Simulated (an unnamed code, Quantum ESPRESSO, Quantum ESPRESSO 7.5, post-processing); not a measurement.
# Rh(100), 5 layers: capacitance across a vacuum gap

Wanted: the capacitance of Rh(100), 5 layers by the effective screening medium.

Calculated with Quantum ESPRESSO 7.5; plane-wave DFT, PBE, GBRV ultrasoft pseudopotentials (geometry by the unnamed code with PAW datasets; geometry under PBE).

**What experiment says.**

For Rh (clean (100) face), “Anisotropic work function of elemental crystals” (2019, arxiv:1902.07811) quotes earlier work: work function (clean (100) face) 5.3 eV.

Most raw output is cut from this account.

**1. Set-up**

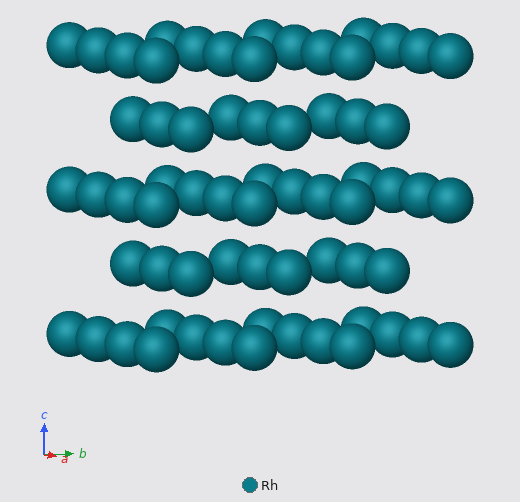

The starting structure, seen from the side, with the c axis up (rhodium blue). 3×3×1 cells are drawn. Some periodic images of atoms are drawn too.

The cell holds 5 atoms: 5 Rh. Its edges and angles: a = 2.687 Å, b = 2.687 Å, c = 22.600 Å, α = 90.0°, β = 90.0°, γ = 90.0°. It derives from Rh. Vacuum lies along c.

**2. Relaxation with the unnamed code**

A relaxation in the unnamed code fixes the structure of this slab for the runs on it.

Input file input.yaml:

```yaml
crystal:
  lattice:
    - [2.6870057685, 0.0, 0.0]
    - [0.0, 2.6870057685, 0.0]
    - [0.0, 0.0, 22.6]
  atoms:
    - { symbol: Rh, position: [0.0, 0.0, 0.3318584071] }
    - { symbol: Rh, position: [0.5, 0.5, 0.4159292035] }
    - { symbol: Rh, position: [0.0, 0.0, 0.5] }
    - { symbol: Rh, position: [0.5, 0.5, 0.5840707965] }
    - { symbol: Rh, position: [0.0, 0.0, 0.6681415929] }
kpoints:
  mp_grid: { grid: [10, 10, 1] }
hamiltonian:
  xc: pbe
scf:
  occupations: { method: fermi_dirac, width: 0.1 }
  convergence: { dr2_threshold: 1.0e-08 }
efield:
  axis: 3
  dipole_correction: true
  ramp_position: 0.97
  ramp_width: 0.04
relax:
  f_tol: 0.01
  constraints: [{ sites: [0, 1, 2] }]
output:
  write_potential: true
  write_density: true
  volumetric_format: npy
```

The run is started by

```bash
$ dft run input.yaml --threads 4 --pin off --max-ram 8192MiB --backend cpu --events-out ev --progress --plain --runs-dir out
```

The job ended after 25 s (4 threads of Arm Neoverse N1, shared host; peak memory 0.52 GiB).

Relaxation path:

```
step  energy less that of the first step (eV)  largest force component (eV/Å)
   1                                   0.0000                          0.6414
   2                                  -0.0162                          0.1174
   3                                  -0.0167                          0.0016
```

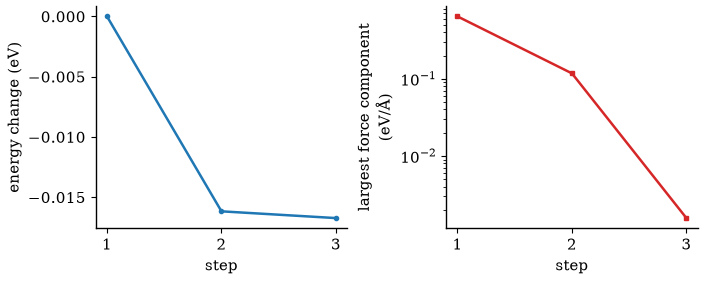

Energy and largest force along the relaxation.

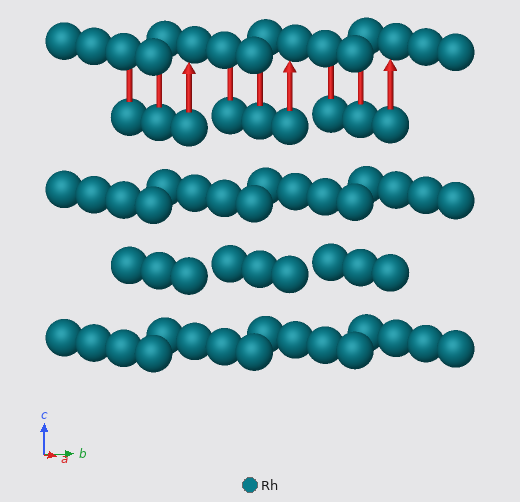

Displacements in the relaxation, exaggerated; the longest in the cell stands for 0.05 Å. 3×3×1 cells are drawn. Some periodic images of atoms are drawn too.

The atoms that moved most (Å):

```
atom     dx     dy     dz  length
 Rh4  0.000  0.000  0.053   0.053
```

Final coordinates:

```xyz
5
Lattice="2.6870 0.0000 0.0000 0.0000 2.6870 0.0000 0.0000 0.0000 22.6000" Properties=species:S:1:pos:R:3
Rh    0.0000    0.0000    7.5000
Rh    1.3435    1.3435    9.4000
Rh    0.0000    0.0000   11.3000
Rh    1.3435    1.3435   13.2528
Rh    0.0000    0.0000   15.1014
```

The relaxation lowers the energy by 3 meV an atom. Held were the atoms numbered 1, 2 and 3; the forces quoted are those on the free ones.

This step gave:

* free energy: -32012.4034 eV
* energy at zero smearing: -32012.2755 eV
* smearing term TS: 0.2558 eV
* Fermi energy: 6.509 eV
* symmetry operations: 8
* work function of the upper face: 5.081 eV
* work function of the lower face: 5.055 eV
* dipole along the normal: -0.001056 e·Å

**3. Self-consistent run: charge -0.0217 e**

ESM with bc3 puts vacuum below and a metal electrode at the cell's upper end, z = c/2, which holds the counter charge and sets the zero of potential. tot_charge counts missing electrons, so a negative value adds electrons. The energies and forces that the log prints for charged cells are not used here.

Level of this step: plane-wave DFT, PBE, GBRV ultrasoft pseudopotentials (Quantum ESPRESSO 7.5).

Input file q0.in:

```
&control
  prefix = 'q0'
  outdir = './out'
  pseudo_dir = './pseudo'
  calculation = 'scf'
  tprnfor = .true.
/
&system
  ibrav = 0
  nat = 5
  ntyp = 1
  ecutwfc = 40
  ecutrho = 200
  occupations = 'smearing'
  smearing = 'mv'
  degauss = 0.02
  assume_isolated = 'esm'
  esm_bc = 'bc3'
  tot_charge = -0.0217
/
&electrons
  conv_thr = 1e-08
  mixing_beta = 0.4
  electron_maxstep = 120
  mixing_mode = 'local-TF'
/
ATOMIC_SPECIES
  Rh  102.9055  rh_pbe_v1.4.uspp.F.UPF
CELL_PARAMETERS angstrom
  2.68700576850000 0.00000000000000 0.00000000000000
  0.00000000000000 2.68700576850000 0.00000000000000
  0.00000000000000 0.00000000000000 22.60000000000000
ATOMIC_POSITIONS crystal
  Rh  0.000000000000 0.000000000000 -0.146048524770
  Rh  0.500000000000 0.500000000000 -0.061977728370
  Rh  0.000000000000 0.000000000000 0.022093068130
  Rh  0.500000000000 0.500000000000 0.108499502727
  Rh  -0.000000000000 0.000000000000 0.190296312380
K_POINTS automatic
  10 10 1 0 0 0
```

The run is started by

```bash
$ OMP_NUM_THREADS=1 mpirun -n 4 pw.x -nk 4 -in q0.in > q0.out
```

Read from the output:

* Fermi energy: -2.258 eV
* vacuum line at the lower end of the cell, over the Fermi level: 5.080 eV
* slope of the potential above: -0.5439 eV/Å
* vacuum line at the upper end of the cell, over the Fermi level: 2.257 eV

The potential energy, planar mean oscillates, so the rows of the table below give means over windows of 1.92 Å about each position, cut where the curve ends. Its maxima inside the range that stand out by 2 % of the span (Å: eV): -2.4: -3.04, -0.5: -3.34, 1.5: -2.66, 3.4: -3.79, 6.5: 4.63. Its minima: -3.3: -15.6, -1.4: -15.9, 0.5: -15.9, 2.5: -16.0, 4.3: -15.7.

Electrostatic potential energy of an electron; zero at the Fermi level. The potential energy, planar mean by z; means over each step:

```
 z (Å)  potential energy, planar mean (eV)
-10.34                                5.08
 -8.42                                5.08
 -6.50                                5.05
 -4.58                               0.636
 -2.66                               -9.70
 -0.74                               -10.0
  1.18                               -9.56
  3.10                               -10.3
  5.02                               -5.06
  6.94                                4.45
  8.86                                3.58
 10.78                                2.69
```

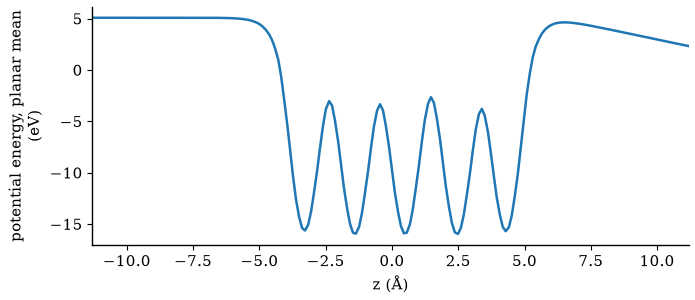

Potential energy, planar mean against z.

Routines nest. By routine:

```
     routine  calls
       PWSCF      1
   electrons      1
     c_bands     39
     cegterg    234
       h_psi   1433
        fftw  67726
    vloc_psi   1433
    sum_band     39
     mix_rho     39
      calbec   1691
        ffts   4715
  add_vuspsi   1433
       s_psi   1433
h_psi:calbec   1433
```

The run needed 39 iterations to bring the estimated error under 1e-08 Ry.

Inside the slab this potential holds the local part of the pseudopotentials, which can be repulsive at the nuclei; only its value in the vacuum has a meaning of its own.

Gauss's law asks for a slope of 180.95 q/A = -0.544 eV/Å in the gap; the run gives -0.544.

**4. Self-consistent run: charge -0.0108 e**

The charge is stepped; where the run before has converged, its density is the start.

q1.in, as its differences from the input of step 3:

```diff
@@ -1,3 +1,3 @@
 &control
-  prefix = 'q0'
+  prefix = 'q1'
   outdir = './out'
@@ -18,3 +18,3 @@
   esm_bc = 'bc3'
-  tot_charge = -0.0217
+  tot_charge = -0.0108
 /
@@ -25,2 +25,3 @@
   mixing_mode = 'local-TF'
+  startingpot = 'file'
 /
```

The run is started by

```bash
$ cp -r out/q0.save out/q1.save
$ OMP_NUM_THREADS=1 mpirun -n 4 pw.x -nk 4 -in q1.in > q1.out
```

This step gave:

```
Fermi energy                                                   : -3.687 eV
vacuum line at the lower end of the cell, over the Fermi level : 5.087 eV
slope of the potential above                                   : -0.2707 eV/Å
vacuum line at the upper end of the cell, over the Fermi level : 3.687 eV
```

The electrode's potential over the Fermi level goes from 2.257 to 3.687 eV, the far face's from 5.080 to 5.087 eV.

**5. Self-consistent run**

q2.in, as its differences from the input of step 4:

```diff
@@ -1,3 +1,3 @@
 &control
-  prefix = 'q1'
+  prefix = 'q2'
   outdir = './out'
@@ -18,3 +18,3 @@
   esm_bc = 'bc3'
-  tot_charge = -0.0108
+  tot_charge = 0.0
 /
```

The run is started by

```bash
$ cp -r out/q1.save out/q2.save
$ OMP_NUM_THREADS=1 mpirun -n 4 pw.x -nk 4 -in q2.in > q2.out
```

This step gave:

```
Fermi energy                                                   : -5.123 eV
vacuum line at the lower end of the cell, over the Fermi level : 5.095 eV
slope of the potential above                                   : 3.31e-5 eV/Å
vacuum line at the upper end of the cell, over the Fermi level : 5.123 eV
```

The run needed 25 iterations to bring the estimated error under 1e-08 Ry.

The electrode's potential over the Fermi level goes from 3.687 to 5.123 eV, the far face's from 5.087 to 5.095 eV.

**6. SCF with pw.x: charge 0.0108 e**

q3.in, as its differences from the input of step 5:

```diff
@@ -1,3 +1,3 @@
 &control
-  prefix = 'q2'
+  prefix = 'q3'
   outdir = './out'
@@ -18,3 +18,3 @@
   esm_bc = 'bc3'
-  tot_charge = 0.0
+  tot_charge = 0.0108
 /
```

The run is started by

```bash
$ cp -r out/q2.save out/q3.save
$ OMP_NUM_THREADS=1 mpirun -n 4 pw.x -nk 4 -in q3.in > q3.out
```

Read from the output:

| Property | Result |
| --- | --- |
| Fermi energy | -6.573 eV |
| vacuum line at the lower end of the cell, over the Fermi level | 5.091 eV |
| slope of the potential above | 0.2708 eV/Å |
| vacuum line at the upper end of the cell, over the Fermi level | 6.573 eV |

The electrode's potential over the Fermi level goes from 5.123 to 6.573 eV, the far face's from 5.095 to 5.091 eV.

**7. Ground state: charge 0.0217 e**

q4.in, as its differences from the input of step 6:

```diff
@@ -1,3 +1,3 @@
 &control
-  prefix = 'q3'
+  prefix = 'q4'
   outdir = './out'
@@ -18,3 +18,3 @@
   esm_bc = 'bc3'
-  tot_charge = 0.0108
+  tot_charge = 0.0217
 /
```

The run is started by

```bash
$ cp -r out/q3.save out/q4.save
$ OMP_NUM_THREADS=1 mpirun -n 4 pw.x -nk 4 -in q4.in > q4.out
```

Read from the output:

| Property | Result |
| --- | --- |
| Fermi energy | -8.050 eV |
| vacuum line at the lower end of the cell, over the Fermi level | 5.101 eV |
| slope of the potential above | 0.5440 eV/Å |
| vacuum line at the upper end of the cell, over the Fermi level | 8.050 eV |

The electrode's potential over the Fermi level goes from 6.573 to 8.050 eV, the far face's from 5.091 to 5.101 eV.

**8. SCF with pw.x: charge 0.0433 e**

q5.in, as its differences from the input of step 7:

```diff
@@ -1,3 +1,3 @@
 &control
-  prefix = 'q4'
+  prefix = 'q5'
   outdir = './out'
@@ -18,3 +18,3 @@
   esm_bc = 'bc3'
-  tot_charge = 0.0217
+  tot_charge = 0.0433
 /
```

The run is started by

```bash
$ cp -r out/q4.save out/q5.save
$ OMP_NUM_THREADS=1 mpirun -n 4 pw.x -nk 4 -in q5.in > q5.out
```

Numbers from this step:

```
Fermi energy                                                   : -11.01 eV
slope of the potential above                                   : 1.085 eV/Å
vacuum line at the upper end of the cell, over the Fermi level : 11.01 eV
```

The electrode's potential over the Fermi level goes from 8.050 to 11.008 eV, the far face's from 5.101 to 5.101 eV.

Gauss's law asks for a slope of 180.95 q/A = 1.085 eV/Å in the gap; the run gives 1.085.

Each curve counts from the Fermi level of its own run.

The potential energy (potential at -0.0217 e) oscillates, so the rows of the table below give means over windows of 1.92 Å about each position, cut where the curve ends. Its maxima inside the range that stand out by 2 % of the span (Å: eV): -2.4: -3.04, -0.5: -3.34, 1.5: -2.66, 3.4: -3.79, 6.5: 4.63. Its minima: -3.3: -15.6, -1.4: -15.9, 0.5: -15.9, 2.5: -16.0, 4.3: -15.7.

The runs together. Potential energy against z; means over each step:

```
 z (Å)  potential at -0.0217 e (eV)  potential at -0.0108 e (eV)  potential at 0 e (eV)  potential at 0.0108 e (eV)  potential at 0.0217 e (eV)  potential at 0.0433 e (eV)
-10.34                         5.08                         5.09                   5.10                        5.09                        5.10                        5.10
 -8.42                         5.08                         5.09                   5.09                        5.09                        5.10                        5.10
 -6.50                         5.05                         5.06                   5.06                        5.06                        5.07                        5.07
 -4.58                        0.636                        0.642                  0.649                       0.643                       0.652                       0.650
 -2.66                        -9.70                        -9.69                  -9.69                       -9.70                       -9.69                       -9.69
 -0.74                        -10.0                        -10.0                  -10.0                       -10.0                       -10.0                       -10.0
  1.18                        -9.56                        -9.56                  -9.55                       -9.56                       -9.55                       -9.56
  3.10                        -10.3                        -10.3                  -10.3                       -10.3                       -10.3                       -10.3
  5.02                        -5.06                        -5.06                  -5.05                       -5.05                       -5.04                       -5.03
  6.94                         4.45                         4.71                   4.99                        5.27                        5.57                        6.19
  8.86                         3.58                         4.35                   5.12                        5.91                        6.72                        8.36
 10.78                         2.69                         3.90                   5.12                        6.36                        7.62                        10.1
```

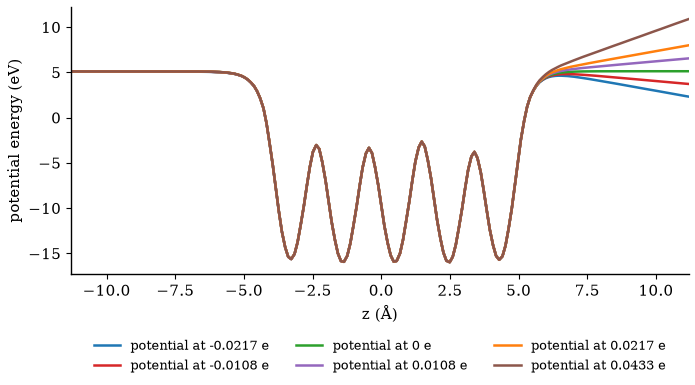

Potential energy, plotted against z.

**9. Potential against charge, and the capacitance**

This step gave:

- mean capacitance (straight-line fit): 1.648 μF/cm²
- effective gap ε₀/C: 5.374 Å

Table of electrode's potential less the Fermi level by charge of the slab:

```
charge of the slab (1e13 e/cm²)  electrode's potential less the Fermi level (eV)
                          -3.01                                             2.26
                          -1.50                                             3.69
                           0.00                                             5.12
                           1.50                                             6.57
                           3.01                                             8.05
                           6.00                                             11.0
```

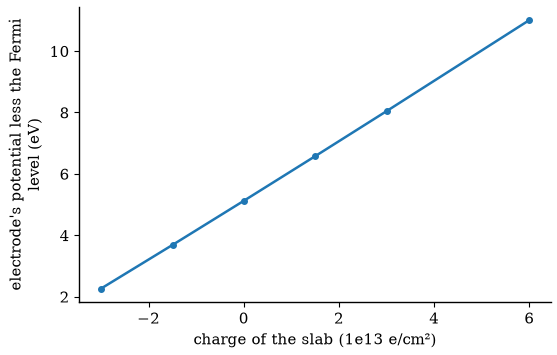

Electrode's potential less the Fermi level, plotted against charge of the slab.

Table of differential capacitance by charge of the slab:

```
charge of the slab (1e13 e/cm²)  differential capacitance (μF/cm²)
                          -2.25                               1.69
                          -0.75                               1.67
                           0.75                               1.65
                           2.25                               1.64
                           4.50                               1.62
```

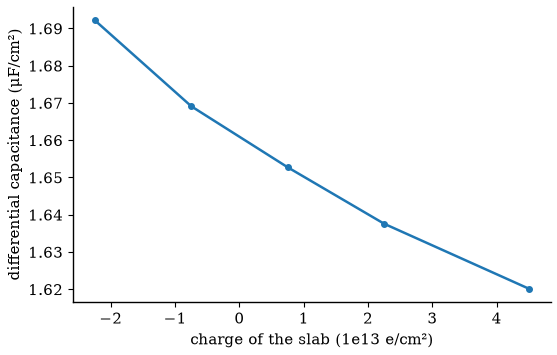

Differential capacitance against charge of the slab.

**10. SCF with pw.x: constant Fermi level -4.5 eV**

GC-SCF turns the question round: the Fermi level is set (gcscf_mu, against the electrode) and the charge is found.

mu0.in, as its differences from the input of step 8:

```diff
@@ -1,3 +1,3 @@
 &control
-  prefix = 'q5'
+  prefix = 'mu0'
   outdir = './out'
@@ -18,10 +18,14 @@
   esm_bc = 'bc3'
-  tot_charge = 0.0433
+  lgcscf = .true.
+  gcscf_mu = -4.5
+  gcscf_conv_thr = 0.001
 /
 &electrons
-  conv_thr = 1e-08
-  mixing_beta = 0.4
-  electron_maxstep = 120
-  mixing_mode = 'local-TF'
-  startingpot = 'file'
+  conv_thr = 1e-09
+  mixing_beta = 0.2
+  electron_maxstep = 160
+  mixing_mode = 'TF'
+  diagonalization = 'rmm-davidson'
+  diago_rmm_conv = .false.
+  diago_full_acc = .true.
 /
```

The run is started by

```bash
$ OMP_NUM_THREADS=1 mpirun -n 4 pw.x -nk 4 -in mu0.in > mu0.out
```

Numbers from this step:

| Quantity | Value |
| --- | --- |
| Fermi energy | -4.5 eV |
| charge found by GC-SCF | -0.004658 e |
| vacuum line at the lower end of the cell, over the Fermi level | 5.083 eV |
| slope of the potential above | -0.1167 eV/Å |
| vacuum line at the upper end of the cell, over the Fermi level | 4.500 eV |

The potential energy, planar mean oscillates, so the rows of the table below give means over windows of 1.92 Å about each position, cut where the curve ends. Its maxima inside the range that stand out by 2 % of the span (Å: eV): -2.4: -3.04, -0.5: -3.35, 1.5: -2.66, 3.4: -3.79, 7.0: 4.95. Its minima: -3.3: -15.6, -1.4: -15.9, 0.5: -15.9, 2.5: -16.0, 4.3: -15.7.

Electrostatic potential energy of an electron; zero at the Fermi level. The potential energy, planar mean by z; means over each step:

```
 z (Å)  potential energy, planar mean (eV)
-10.34                                5.08
 -8.42                                5.08
 -6.50                                5.05
 -4.58                               0.637
 -2.66                               -9.70
 -0.74                               -10.0
  1.18                               -9.56
  3.10                               -10.3
  5.02                               -5.06
  6.94                                4.87
  8.86                                4.78
 10.78                                4.59
```

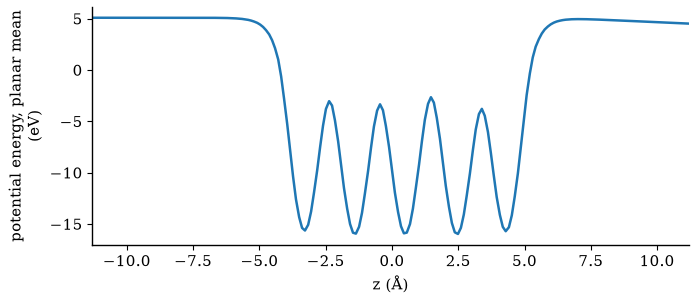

Potential energy, planar mean, plotted against z.

Gauss's law asks for a slope of 180.95 q/A = -0.117 eV/Å in the gap; the run gives -0.117.

**11. Self-consistent run: constant Fermi level -5.0 eV**

mu1.in, as its differences from the input of step 10:

```diff
@@ -1,3 +1,3 @@
 &control
-  prefix = 'mu0'
+  prefix = 'mu1'
   outdir = './out'
@@ -19,3 +19,3 @@
   lgcscf = .true.
-  gcscf_mu = -4.5
+  gcscf_mu = -5.0
   gcscf_conv_thr = 0.001
```

The run is started by

```bash
$ OMP_NUM_THREADS=1 mpirun -n 4 pw.x -nk 4 -in mu1.in > mu1.out
```

Numbers from this step:

| Item | Value |
| --- | --- |
| Fermi energy | -5.000 eV |
| charge found by GC-SCF | -9.18e-4 e |
| vacuum line at the lower end of the cell, over the Fermi level | 5.092 eV |
| slope of the potential above | -0.02298 eV/Å |
| vacuum line at the upper end of the cell, over the Fermi level | 5.000 eV |

Gauss's law asks for a slope of 180.95 q/A = -0.023 eV/Å in the gap; the run gives -0.023.

[end of part 1 of 2]

[Logs are printed without paths, hosts, clocks, repeated set-up lines and the standing remarks that a program may print on its own settings, such as how far it seeks lower states.]

[Hosts, paths, dates, database ids (printed as entryN), source tags and the programs' standing remarks are cut or masked in the printed files.]

[Maps of the electrostatic potential energy from the unnamed code leave out the sawtooth potential of an applied field or a dipole correction, so their vacuum need not be flat; planar profiles and work functions include it.]
